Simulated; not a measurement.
# Infrared lines of CaS

Oldhamite (CaS, space group Fm3̄m, No. 225), with a = 5.564 Å. Zone-centre modes computed with LDA from force constants that density-functional perturbation theory gave on 4 × 4 × 4 wavevectors, at the computed lattice constants. Each line is drawn with a width of 12 cm⁻¹, chosen for the plot; the lines are those of transverse modes, and the longitudinal ones of polar modes lie higher.

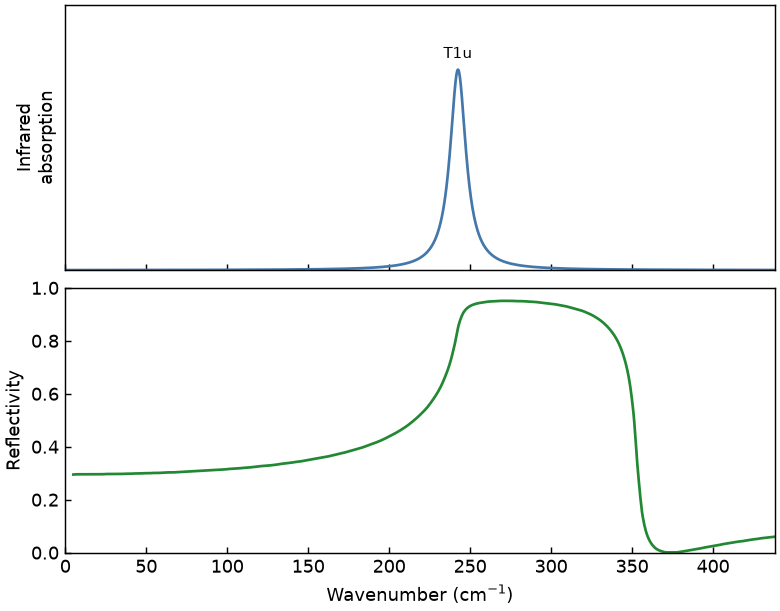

With two atoms in the primitive cell there are 3 optical modes. The two transverse ones lie at 242.5 cm⁻¹; the longitudinal one is lifted by its electric field. The vibrations raise the dielectric constant from 5.40 (electrons alone) to 11.43. By the Lyddane–Sachs–Teller relation the longitudinal partner of the single infrared mode then lies at 353 cm⁻¹. More than 80 % of the light is reflected from about 240 to 340 cm⁻¹: the reststrahlen band. The reflectivity treats each mode as an oscillator whose damping is assumed to be 2 % of its frequency.

Cost of the run (DFPT phonons, LDA, CaS, 2 atoms, k-mesh 8×8×8, cutoff 420 eV, q-mesh 4×4×4): 39 s of wall time on 4 threads of Intel Xeon Platinum 8488C (Sapphire Rapids), shared host.
